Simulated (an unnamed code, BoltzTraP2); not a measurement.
**Carriers in AgBr**

How do electrons and holes move in AgBr? Find the band edges, their curvature and the transport coefficients against doping.

Program: the unnamed code. Level of theory: DFT PBEsol+D3(BJ), scalar-relativistic, plane waves, PAW. Results are calculated unless marked as measured.

The database entry behind the starting cell lists a pressure of 9.0 GPa, so it need not match the best structure at ambient conditions.

**1. The structure**

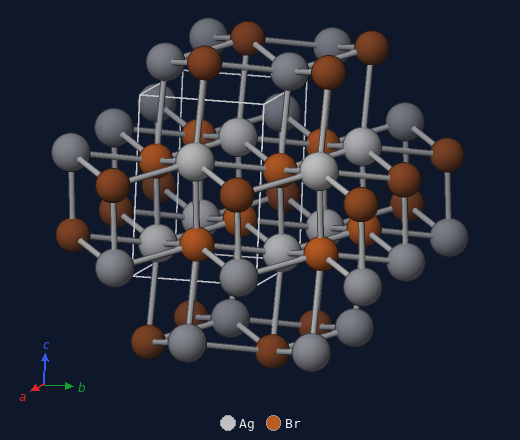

The starting structure, seen from a free direction (silver light grey, bromine orange). 2×2×1 cells are drawn. Some periodic images of atoms are drawn too.

**2. A first look on a coarse mesh**

A coarse mesh with broad smearing shows cheaply whether there is a gap and how far the cell is from rest. The later settings follow from it.

input.yaml

```yaml
crystal:
  lattice:
    - [3.791, 0.0, 0.0]
    - [0.0, 3.984, 0.0]
    - [-0.674554, 0.0, 5.454447]
  atoms:
    - { symbol: Ag, position: [0.161, 0.25, 0.216] }
    - { symbol: Ag, position: [0.839, 0.75, 0.784] }
    - { symbol: Br, position: [0.291, 0.25, 0.689] }
    - { symbol: Br, position: [0.709, 0.75, 0.311] }
kpoints:
  mp_grid: { grid: [6, 4, 4] }
hamiltonian:
  xc: pbesol
  dispersion: d3bj
scf:
  occupations: { method: gaussian, width: 0.1 }
output:
  forces: true
  stress: true
  eigenvalues: true
```

Command:

```sh
$ dft run input.yaml --threads 2 --pin off --max-ram 5120MiB --backend cpu --events-out ev --progress --plain --runs-dir out
```

Numbers of over 12 decimals in the logs are rounded to 6 here.

Output:

```text
Engine: dft, x86_64-unknown-linux-gnu
Pseudopotentials: kind: paw
Pseudopotential: Ag, paw, valence charge 19, recommended cutoff 420 eV (normal), Ag.paw
Pseudopotential: Br, paw, valence charge 7, recommended cutoff 420 eV (normal), Br.paw
Functional definition: PBEsol
  exchange = pbesol_x
  correlation = pbesol_c
Crystal: 4 atoms, lattice volume = 82.380 Å³
Basis set: ecut = 420 eV, 1627 PW (Γ), exchange–correlation on 54×54×80 points (8 copies of the dense FFT grid, shifted against one another)
Bands: 32, of which v1, the nominal top of the filled ones, is band 26 counted from 1 (25 counted from 0)
Symmetry: 4 space group operations
Space group: P21/m (ITA 11), of the structure as read, at distance tolerance 4.4e-5 Å
k-points: 42 of 96
Non-local potential: Ag, projectors of the file, l = 0: 3, l = 1: 2, l = 2: 2, l = 3: 1
Non-local potential: Br, projectors of the file, l = 0: 2, l = 1: 2, l = 2: 2
PAW form: soft (Blöchl's): semilocal exchange-correlation on the pseudo side does not see the compensation charge
PAW frozen core: Ag, regenerated for the run's functional, and the local potential with it (the file was generated under x = pbe(κ = 0.804, μ = 0.219515), c = pbe(β = 0.066725))
PAW frozen core: Br, regenerated for the run's functional, and the local potential with it (the file was generated under x = pbe(κ = 0.804, μ = 0.219515), c = pbe(β = 0.066725))
PAW one-centre angular grid: Ag, 590 points (default); XC on 64 Gauss nodes
PAW one-centre angular grid: Br, 110 points (default); XC on 64 Gauss nodes
Initial density: superposition of atomic densities (neutral atoms: chi_scale 0, normalization atom), corrected by the library's trained network
Initial wavefunctions: pseudopotential atomic-orbital guess
Functional: x = pbesol(κ = 0.804, μ = 0.123457), c = pbesol(β = 0.046)
SCF iter   1: F=—  HF=-20519.435693 eV  |F-HF|=—  |Δ(HF+E_count)|=         —  Δρ=6.51e-3  dr2=3.46e-2  ethr=1.77e-3  ⟨swp⟩=6.3  Hψ=5557  notcnv=0
preconditioner: auto → Resta (q_TF=auto, 2.527 Å⁻¹)  ε∞=6.7  [insulator: Δε(μ)=0.335 eV  Ē_g=10.302 eV  σ=0.100 eV  W_gap=0.98  n_scr=24 (ndim 8)  ℏωp=24.5 eV  f_vac=0.000  D(μ)=0.03/eV (n_scr^D=0)  ε∞_Penn≈6.7]
SCF iter   2: F=—  HF=-20519.428200 eV  |F-HF|=—  |Δ(HF+E_count)|=   7.49e-3  Δρ=2.02e-3  dr2=3.52e-3  ethr=6.65e-5  ⟨swp⟩=2.3  Hψ=2551  notcnv=0
SCF iter   3: F=—  HF=-20519.427412 eV  |F-HF|=—  |Δ(HF+E_count)|=   7.88e-4  Δρ=8.67e-4  dr2=6.01e-4  ethr=6.78e-6  ⟨swp⟩=2.3  Hψ=2030  notcnv=0
automatic band count: iteration 3 solves 31 bands in place of 32: the levels show a gap, and the empty bands left out lie too high to hold charge; the band table lists the bands solved (type scf.n_extra_bands for more)
SCF iter   4: F=—  HF=-20519.427323 eV  |F-HF|=—  |Δ(HF+E_count)|=   8.98e-5  Δρ=1.67e-4  dr2=1.49e-5  ethr=1.16e-6  ⟨swp⟩=2.2  Hψ=2004  notcnv=0
SCF iter   5: F=—  HF=-20519.427350 eV  |F-HF|=—  |Δ(HF+E_count)|=   2.70e-5  Δρ=3.25e-5  dr2=9.29e-7  ethr=2.87e-8  ⟨swp⟩=2.3  Hψ=2130  notcnv=0
SCF iter   6: F=-20519.427350 eV  HF=-20519.427350 eV  |F-HF|=2.17e-8  |Δ(HF+E_count)|=   4.66e-7  Δρ=6.92e-6  dr2=4.03e-8  ethr=1.92e-10  ⟨swp⟩=8.8  Hψ=6656  notcnv=0
SCF 1 converged in 6 iterations: F = -20519.427350 eV  dr2 = 4.03e-8
  greatest PAW one-centre occupation: 1.001 electrons in one spin orbital (limit 2), on the Ag atom at site 1 (counted from 0), in its partial waves of l = 0
SCF converged after 6 iterations
Free energy (F): -20519.427350 eV
Harris-Foulkes:  -20519.427350 eV  (|F-HF|=2.17e-8)
Internal energy: -20519.427296 eV  (E = F + TS)
E sigma→0 (E₀):  -20519.427323 eV
Entropy (-TS):   -0.000054 eV (-0.013 meV/atom)
Fermi energy:    10.523902 eV
--- Per-component energies (eV) ---
  E_band       = -636.171370
  E_kinetic    = 1327.226969
  E_local      = -6274.581173  (includes V_loc(G=0)·N_el)
  E_nonlocal   = 313.340651
  E_hartree    = 2763.644976
  E_xc         = -889.213943
  E_vxc        = -674.962822  (∫ρ·V_xc dr)
  E_paw        = -12080.880360  (= ΣΔE_a)
  E_vpaw       = -854.491250  (= ΣTr[D̂ρ^β])
  E_aug_tail   = 0.000582  (compensation charges beyond the density's cutoff)
  E_ewald      = -5678.326688
  E_disp       = -1.468331  (pairwise vdW)
  E_core_change = 0.830019  (= ΣΔE_core)
  E_smearing   = -0.000054  (= −TS)
  E_closure    = -0.000000  (closes the sum)
  Σ components = -20519.427350   (vs F -20519.427350, Δ=0.00e0)
--- Forces (eV/Å), atoms counted from 1 ---
  atom   1  Ag     0.11613411     0.00000000    -0.99546650
  atom   2  Ag    -0.11613411     0.00000000     0.99546650
  atom   3  Br     0.20658682     0.00000000     1.62686197
  atom   4  Br    -0.20658682     0.00000000    -1.62686197
  max |Σ_I F_I| component: 0.00e0 eV/Å
--- Stress (GPa, compression-positive) ---
        3.491628       0.000000       0.231775
        0.000000       3.259015       0.000000
        0.231775       0.000000       5.056978
  P = ⅓ Tr σ = 3.9359 GPa (39.359 kbar)
--- Band table (eV; the first three rows and the last of 42) ---
  k-point 0: bands = [... 22 lower, 7.9170, 8.3357, 8.6809, 8.7599, 10.7022, 12.9473, 16.7594, 19.2828, ... 1 higher]
  k-point 1: bands = [... 22 lower, 8.2728, 8.6154, 8.6814, 8.8374, 11.6645, 13.5408, 16.8750, 17.6720, ... 1 higher]
  k-point 2: bands = [... 22 lower, 8.2757, 8.5534, 8.6967, 9.0168, 13.6935, 14.2245, 15.1079, 17.0224, ... 1 higher]
  k-point 41: bands = [... 22 lower, 8.1514, 8.1514, 8.6662, 8.6662, 14.0963, 14.0963, 17.1511, 17.1511, ... 1 higher]
```

It took 1.7 s on 2 threads of Intel Xeon Platinum 8488C (Sapphire Rapids), shared host; peak memory 0.41 GiB.

The column dr2 measures how far the density is from self-consistency, as an energy; F and HF (Harris–Foulkes) agree once it is small.

A gap read on the k-mesh alone can miss the band edges.

Numbers from this step:

```
free energy                         : -20519.4274 eV
pressure                            : 3.936 GPa
energy per atom                     : -5129.8568 eV
volume per atom                     : 20.60 Å³
VBM k                               : 0.3333, 0.25, -0.5
CBM k                               : 0, 0, 0
gap on the ground-state mesh        : 0.3929 eV
direct gap on the ground-state mesh : 1.942 eV
```

Force by atom:

```
atom  x (eV/Å)  y (eV/Å)  z (eV/Å)  size
 Ag1      0.12      0.00     -1.00  1.00
 Ag2     -0.12      0.00      1.00  1.00
 Br3      0.21      0.00      1.63  1.64
 Br4     -0.21      0.00     -1.63  1.64
```

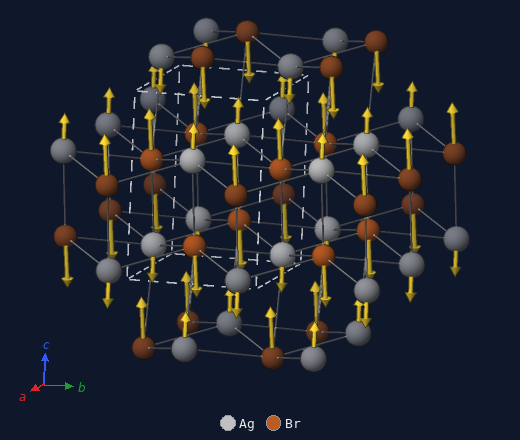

Force as arrows, the longest 1.64 eV/Å. 2×2×1 cells are drawn. Some periodic images of atoms are drawn too.

The cell starts compressed (3.9 GPa), and the mesh shows a gap of 0.39 eV.

**3. Rough relaxation**

The start is far from rest, so a rough relaxation on the coarse mesh comes first.

input.yaml: that of step 2 with these lines changed.

```diff
@@ -11,3 +11,3 @@
 kpoints:
-  mp_grid: { grid: [6, 4, 4] }
+  mp_grid: { grid: [6, 6, 4] }
 hamiltonian:
@@ -21 +21,6 @@
   eigenvalues: true
+relax:
+  adjacent_minimum: "off"
+  f_tol: 0.05
+  max_steps: 80
+  cell: { stress_tol: 0.5 }
```

Output:

```text
[...]
Crystal: 4 atoms, lattice volume = 82.380 Å³
Basis set: ecut = 420 eV, 1627 PW (Γ), exchange–correlation on 54×54×80 points (8 copies of the dense FFT grid, shifted against one another)
Bands: 32, of which v1, the nominal top of the filled ones, is band 26 counted from 1 (25 counted from 0)
Symmetry: 4 space group operations
[...]
k-points: 56 of 144
[...]
SCF iter   1: F=—  HF=-20519.442383 eV  |F-HF|=—  |Δ(HF+E_count)|=         —  Δρ=6.54e-3  dr2=3.52e-2  ethr=1.77e-3  ⟨swp⟩=6.3  Hψ=7430  notcnv=0
[...]
SCF iter   6: F=-20519.433949 eV  HF=-20519.433949 eV  |F-HF|=2.22e-8  |Δ(HF+E_count)|=   4.89e-7  Δρ=6.99e-6  dr2=4.11e-8  ethr=1.92e-10  ⟨swp⟩=9.5  Hψ=9339  notcnv=0
SCF 1 converged in 6 iterations: F = -20519.433949 eV  dr2 = 4.11e-8
[...]
relax step   1: F+E_penalty+E_count = -20519.43394886 eV  Δ(F+E_penalty+E_count) = +0.000e0 eV  max|allowed force component| = 1.632e0 eV/Å  Δτ_max = 0.0000 Å  P = +3.909 GPa  Ω = 82.380 Å³  (6 SCF iters, dr2 threshold 1.00e-7 eV, accepted)
Crystal: 4 atoms, lattice volume = 84.131 Å³
Basis set: ecut = 420 eV, 1657 PW (Γ), exchange–correlation on 54×54×80 points (8 copies of the dense FFT grid, shifted against one another)
[...]
iter 1 solved again at ethr=7.41e-5 eV; its pass at ethr=3.10e-3 eV (dr2=3.85e-2 eV) is discarded
[...]
SCF iter   6: F=-20519.834675 eV  HF=-20519.834675 eV  |F-HF|=5.62e-8  |Δ(HF+E_count)|=   2.88e-6  Δρ=1.41e-5  dr2=1.54e-7  ethr=7.69e-10  ⟨swp⟩=5.8  Hψ=9341  notcnv=0
SCF 2 converged in 6 iterations: F = -20519.834675 eV  dr2 = 1.54e-7
relax step   2: F+E_penalty+E_count = -20519.83467500 eV  Δ(F+E_penalty+E_count) = -4.007e-1 eV  max|allowed force component| = 1.474e-1 eV/Å  Δτ_max = 0.1946 Å  P = +0.827 GPa  Ω = 84.131 Å³  energy of the carried Pulay correction = -3.764e-4 eV  (6 SCF iters, dr2 threshold 4.00e-7 eV, accepted)
Crystal: 4 atoms, lattice volume = 86.305 Å³
Basis set: ecut = 420 eV, 1689 PW (Γ), exchange–correlation on 54×54×80 points (8 copies of the dense FFT grid, shifted against one another)
[...]
SCF iter   6: F=-20519.847980 eV  HF=-20519.847980 eV  |F-HF|=7.70e-9  |Δ(HF+E_count)|=   3.40e-7  Δρ=3.60e-6  dr2=1.21e-8  ethr=7.69e-10  ⟨swp⟩=6.6  Hψ=7815  notcnv=0
SCF 3 converged in 6 iterations: F = -20519.847980 eV  dr2 = 1.21e-8
relax step   3: F+E_penalty+E_count = -20519.84797973 eV  Δ(F+E_penalty+E_count) = -1.330e-2 eV  max|allowed force component| = 5.613e-2 eV/Å  Δτ_max = 0.0316 Å  P = -1.030 GPa  Ω = 86.305 Å³  energy of the carried Pulay correction = -8.330e-4 eV  (6 SCF iters, dr2 threshold 4.00e-7 eV, accepted)
[...]
relax step   4: F+E_penalty+E_count = -20519.85482130 eV  Δ(F+E_penalty+E_count) = -6.842e-3 eV  max|allowed force component| = 4.251e-2 eV/Å  Δτ_max = 0.0186 Å  P = -0.328 GPa  Ω = 85.186 Å³  energy of the carried Pulay correction = -5.994e-4 eV  (5 SCF iters, dr2 threshold 4.00e-7 eV, accepted)
[...]
relax step   5: F+E_penalty+E_count = -20519.85953348 eV  Δ(F+E_penalty+E_count) = -4.712e-3 eV  max|allowed force component| = 3.318e-2 eV/Å  Δτ_max = 0.0429 Å  P = +0.192 GPa  Ω = 84.123 Å³  energy of the carried Pulay correction = -3.746e-4 eV  (6 SCF iters, dr2 threshold 4.00e-7 eV, accepted)
[...]
SCF iter   4: F=-20519.859744 eV  HF=-20519.859744 eV  |F-HF|=1.22e-9  |Δ(HF+E_count)|=   2.21e-8  Δρ=1.30e-6  dr2=1.79e-9  ethr=7.69e-12  ⟨swp⟩=7.1  Hψ=8425  notcnv=0
SCF 6 converged in 4 iterations: F = -20519.859744 eV  dr2 = 1.79e-9
relax step   6: F+E_penalty+E_count = -20519.85974429 eV  Δ(F+E_penalty+E_count) = -2.108e-4 eV  max|allowed force component| = 3.315e-2 eV/Å  Δτ_max = 0.0000 Å  P = +0.186 GPa  Ω = 84.123 Å³  stress off target by 3.68e-1 GPa  SCF on the basis re-selected at this cell (its energy is not comparable with the rows above)  (4 SCF iters)
basis re-selected at this cell: Δ(F+E_penalty+E_count) = -2.108e-4 eV, ΔP = -0.006 GPa vs the last step (what re-selecting the basis moved, of the pressure what is left beyond the Pulay correction that the steps carried, after the strain that the cell walked since its last selection, with what the two solves' SCF thresholds leave and, on support functions, any second-order correction that the steps lacked; it is no m [...]
SCF converged after 4 iterations
Free energy (F): -20519.859744 eV
[...]
Internal energy: -20519.859744 eV  (E = F + TS)
E sigma→0 (E₀):  -20519.859744 eV
Entropy (-TS):   -0.000001 eV (-0.000 meV/atom)
Fermi energy:    10.074969 eV
[...]
--- Forces (eV/Å), atoms counted from 1 ---
  atom   1  Ag    -0.01251436     0.00000000     0.00443195
  atom   2  Ag     0.01251436    -0.00000000    -0.00443195
  atom   3  Br    -0.01133781    -0.00000000    -0.03315228
  atom   4  Br     0.01133781     0.00000000     0.03315228
  max |Σ_I F_I| component: 1.73e-18 eV/Å
--- Stress (GPa, compression-positive) ---
        0.099806       0.000000      -0.095652
        0.000000       0.125141      -0.000000
       -0.095653      -0.000000       0.334110
  P = ⅓ Tr σ = 0.1864 GPa (1.864 kbar)
--- Band table (eV; the first three rows and the last of 56) ---
  k-point 0: bands = [... 22 lower, 7.9369, 7.9638, 8.4687, 8.4988, 10.3387, 12.1025, 16.6449, 18.0399, ... 2 higher]
  k-point 1: bands = [... 22 lower, 7.7326, 7.9322, 8.5130, 8.5348, 11.5735, 12.5924, 16.7304, 17.4113, ... 2 higher]
  k-point 2: bands = [... 22 lower, 7.5580, 7.9757, 8.4610, 8.5368, 12.7935, 13.7241, 15.5436, 16.9566, ... 2 higher]
  k-point 55: bands = [... 22 lower, 7.6291, 7.6291, 8.4522, 8.4522, 13.3090, 13.3090, 16.8161, 16.8161, ... 2 higher]
--- Relaxed structure (5 steps of the walk, 5 accepted, 1 SCFs on fresh bases) ---
  F+E_penalty+E_count = -20519.85974429 eV   max|allowed force component| = 3.315e-2 eV/Å   (the final SCF, on the basis selected at the relaxed cell)
  cell:  # Å, volume = 84.1226 Å³
    - [3.961272, 0.0, -0.073378]
    - [0.0, 3.921139, 0.0]
    - [-0.810427, 0.0, 5.430852]
  atoms:
    - { symbol: Ag, position: [0.149535, 0.250000, 0.192621] }
    - { symbol: Ag, position: [0.850465, 0.750000, 0.807379] }
    - { symbol: Br, position: [0.315950, 0.250000, 0.724207] }
    - { symbol: Br, position: [0.684050, 0.750000, 0.275793] }
```

Elapsed: 15 s, on 2 threads; peak memory 0.46 GiB.

Step by step:

```
step  energy less that of the first step (eV)  largest force component (eV/Å)  pressure (GPa)  volume (Å³)
   1                                   0.0000                          1.6317            3.91        82.38
   2                                  -0.4007                          0.1474            0.83        84.13
   3                                  -0.4140                          0.0561           -1.03        86.30
   4                                  -0.4209                          0.0425           -0.33        85.19
   5                                  -0.4256                          0.0332            0.19        84.12
  6*                                  -0.4258                          0.0332            0.19        84.12
```

Relaxation steps marked * repeat the geometry before them on a plane-wave basis chosen anew for their cell, so energy and pressure can jump there.

The run keeps the 4 symmetry operations that it works with, so distortions that break them were not tested.

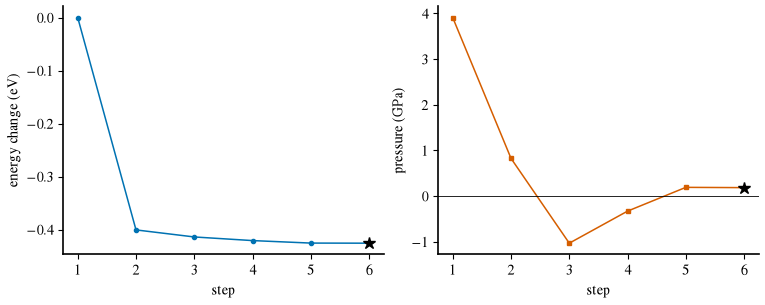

Energy and pressure along the relaxation. Stars mark steps on a basis chosen anew.

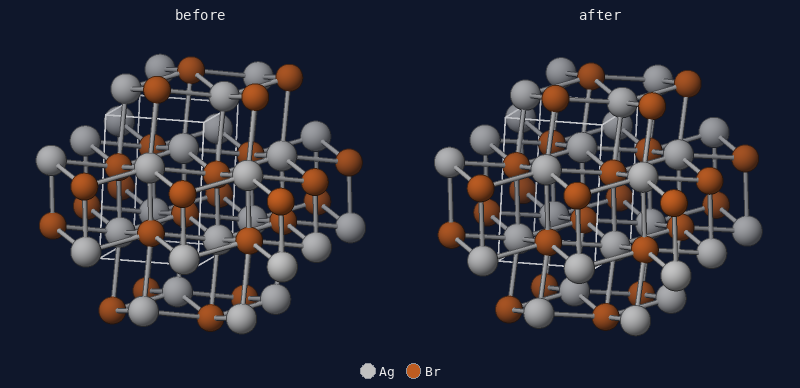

The structure before and after the relaxation, drawn at the same scale.

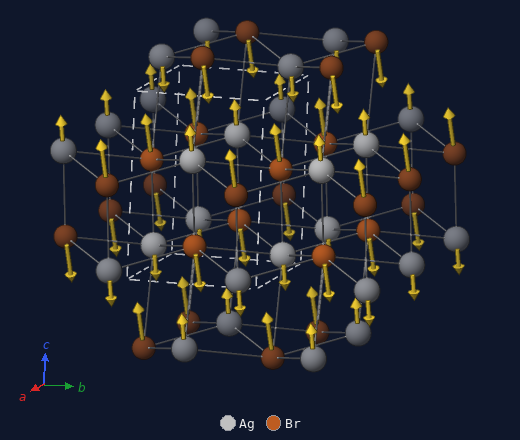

Displacements in the relaxation, exaggerated, measured against the changing cell; the longest in the cell stands for 0.20 Å. 2×2×1 cells are drawn. Some periodic images of atoms are drawn too.

```
     cell as run  before  after  change
           a (Å)   3.791  3.962  +4.5 %
           b (Å)   3.984  3.921  -1.6 %
           c (Å)   5.496  5.491  -0.1 %
           β (°)   97.05  99.55  +2.6 %
volume (Å³/atom)   20.60  21.03  +2.1 %
```

The atoms that moved most (Å, as changes of fractional coordinates times the final cell):

```
atom      dx     dy      dz  length
 Br4  -0.070  0.000  -0.189   0.202
 Br3   0.070  0.000   0.189   0.202
 Ag2   0.026  0.000   0.126   0.129
 Ag1  -0.026  0.000  -0.126   0.129
```

Final coordinates:

```xyz
4
Lattice="3.9613 0.0000 -0.0734 0.0000 3.9211 0.0000 -0.8104 0.0000 5.4309" Properties=species:S:1:pos:R:3 pbc="T T T"
Ag    0.4362    0.9803    1.0351
Ag    2.7146    2.9409    4.3223
Br    0.6646    0.9803    3.9099
Br    2.4862    2.9409    1.4476
```

This step gave:

| Quantity | Value |
| --- | --- |
| free energy | -20519.8597 eV |
| pressure | 0.1864 GPa |
| energy per atom | -5129.9649 eV |
| volume per atom | 21.03 Å³ |
| VBM k | -0.5, 0, -0.5 |
| gap on the ground-state mesh | 0.5286 eV |
| direct gap on the ground-state mesh | 1.840 eV |

The relaxation ends with a largest force component of 0.033 eV/Å and a pressure of 0.19 GPa.

**4. Relaxing the structure**

Gaps and masses hang on the geometry, which is therefore relaxed at this level first.

input.yaml

```yaml
crystal:
  lattice:
    - [3.9612721777, 0.0, -0.0733782167]
    - [0.0, 3.9211391557, 0.0]
    - [-0.8104272188, 0.0, 5.4308523874]
  atoms:
    - { symbol: Ag, position: [0.1495354492, 0.25, 0.1926214629] }
    - { symbol: Ag, position: [0.8504645508, 0.75, 0.8073785371] }
    - { symbol: Br, position: [0.315949772, 0.25, 0.7242068097] }
    - { symbol: Br, position: [0.684050228, 0.75, 0.2757931903] }
kpoints:
  mp_grid: { grid: [10, 10, 8] }
hamiltonian:
  xc: pbesol
  dispersion: d3bj
scf:
  occupations: { method: gaussian, width: 0.02 }
output:
  forces: true
  stress: true
  eigenvalues: true
relax:
  adjacent_minimum: "off"
  f_tol: 0.005
  max_steps: 80
  cell: { stress_tol: 0.05 }
```

Output:

```text
[...]
Crystal: 4 atoms, lattice volume = 84.123 Å³
Basis set: ecut = 420 eV, 1661 PW (Γ), exchange–correlation on 54×54×80 points (8 copies of the dense FFT grid, shifted against one another)
Bands: 32, of which v1, the nominal top of the filled ones, is band 26 counted from 1 (25 counted from 0)
Symmetry: 4 space group operations
[...]
k-points: 252 of 800
[...]
cell:  # Å, volume = 84.2851 Å³
    - [3.945456, 0, -0.084999]
    - [0, 3.923559, 5.372878397391269e-19]
    - [-0.822538, 7.441538877615579e-19, 5.462413]
  atoms:
    - { symbol: Ag, position: [0.148682, 0.250000, 0.191113] }
    - { symbol: Ag, position: [0.851318, 0.750000, 0.808887] }
    - { symbol: Br, position: [0.315262, 0.250000, 0.723088] }
    - { symbol: Br, position: [0.684738, 0.750000, 0.276912] }
[key lines of the parts left out:]
SCF converged after 5 iterations
Free energy (F): -20519.861468 eV
Fermi energy:    10.034458 eV
P = ⅓ Tr σ = -0.0044 GPa (-0.044 kbar)
```

Wall time 62 s (2 threads); peak memory 0.76 GiB; 2 min of CPU time.

The steps of the relaxation:

```csv
step,energy less that of the first step (eV),largest force component (eV/Å),pressure (GPa),volume (Å³)
1,0.0000,0.0328,0.18,84.12
2,0.0001,0.0491,-0.13,84.48
3,-0.0005,0.0044,0.02,84.31
4,-0.0006,0.0059,0.05,84.22
5,-0.0007,0.0010,0.00,84.29
6*,-0.0007,0.0009,0.00,84.29
```

Relaxation steps marked * repeat the geometry before them on a plane-wave basis chosen anew for their cell, so energy and pressure can jump there. Relaxation step 2 was tried and not accepted.

Forces are held to the 4 operations that the run works with; a distortion that breaks them can't arise in this run.

```csv
cell as run,before,after,change
a (Å),3.962,3.946,-0.4 %
b (Å),3.921,3.924,+0.1 %
c (Å),5.491,5.524,+0.6 %
β (°),99.55,99.80,+0.2 %
volume (Å³/atom),21.03,21.07,+0.2 %
```

The relaxed structure:

```xyz
4
Lattice="3.9455 0.0000 -0.0850 0.0000 3.9236 0.0000 -0.8225 0.0000 5.4624" Properties=species:S:1:pos:R:3 pbc="T T T"
Ag    0.4294    0.9809    1.0313
Ag    2.6935    2.9427    4.3461
Br    0.6491    0.9809    3.9230
Br    2.4738    2.9427    1.4544
```

Numbers from this step:

- free energy: -20519.8615 eV
- pressure: -0.004436 GPa
- energy per atom: -5129.9654 eV
- volume per atom: 21.07 Å³
- gap on the ground-state mesh: 0.5179 eV
- direct gap on the ground-state mesh: 1.814 eV

[end of part 1 of 4]

[Launcher and loader lines and one remark on files are left out of these logs.]

[Logs are printed without paths, hosts, clocks, repeated set-up lines and the standing remarks that a program may print on its own settings, such as how far it seeks lower states.]

[Hosts, paths, dates, database ids (printed as entryN), source tags and the programs' standing remarks are cut or masked in the printed files.]
